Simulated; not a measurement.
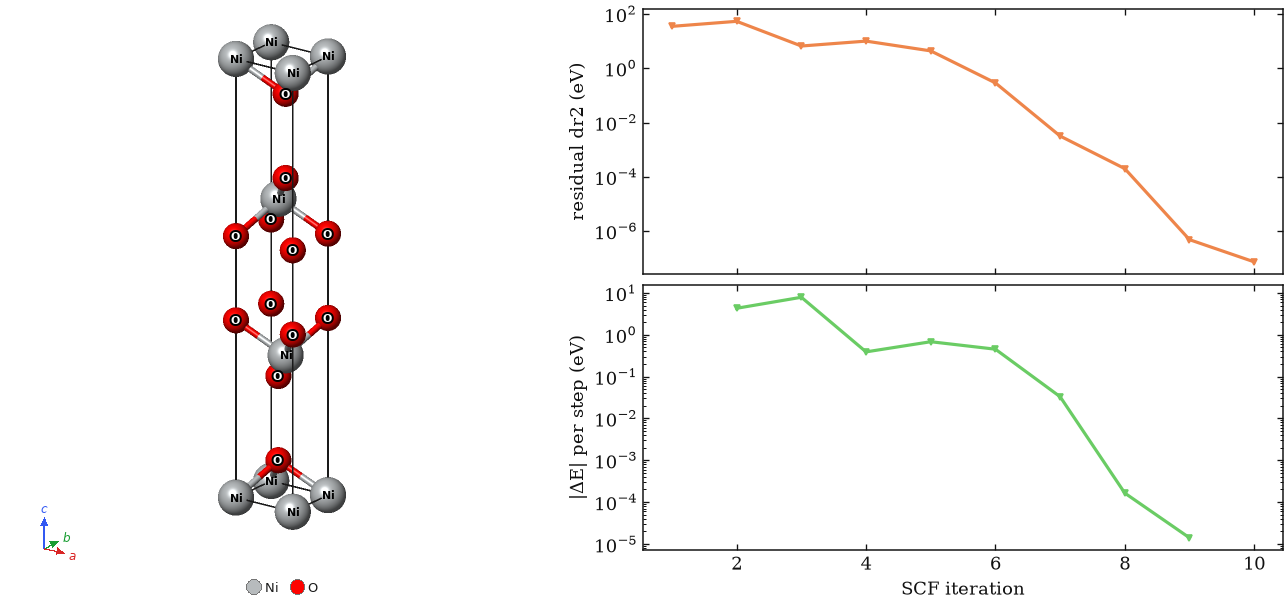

Beside the plot: the structure in its conventional cell.

The plot shows the SCF iterations of a calculation: density residual dr2, step-to-step change of the Harris–Foulkes energy. Energy differences below 3 × 10⁻⁶ eV aren't drawn.

NiO2 (3 atoms in the cell), run with an electronic-structure code.

```
crystal:
  lattice:
    - [1.3917957843, 0.8035536707, 4.4668154706]
    - [-1.3917957843, 0.8035536707, 4.4668154706]
    - [0.0, -1.6071073414, 4.4668154706]
  atoms:
    - { symbol: Ni, position: [0.0, 0.0, 0.0] }
    - { symbol: O, position: [0.5959982453, 0.5959982453, 0.5959982453] }
    - { symbol: O, position: [0.4040017547, 0.4040017547, 0.4040017547] }
basis:
  ecutwfc: 420
kpoints:
  mp_grid: { grid: [12, 12, 12] }
hamiltonian:
  xc: pbe
  dispersion: d3bj
  pseudopotentials: { kind: paw_fr }
scf:
  occupations: { method: gaussian, width: 0.02 }
output:
  forces: true
  eigenvalues: true
  stress: true
magnetization:
  noncollinear: true
  spin_orbit: true
```

Command:
```bash
dft run input.yaml --threads 1 --pin off --max-ram 2560MiB --backend cpu --events-out ev --progress --plain --runs-dir out
```

**How did this run end?**

It did not finish: the time limit cut it off after 10 iterations. The residual is still falling at the last step (down to 7 × 10⁻⁸).

The run behind this (3 atoms in its input) was stopped at its time limit after 80 s of wall time on one thread of Intel Xeon at 2.5 GHz (Skylake/Cascade Lake), with a peak memory of 0.61 GiB. The host was shared, and the program was a development build.
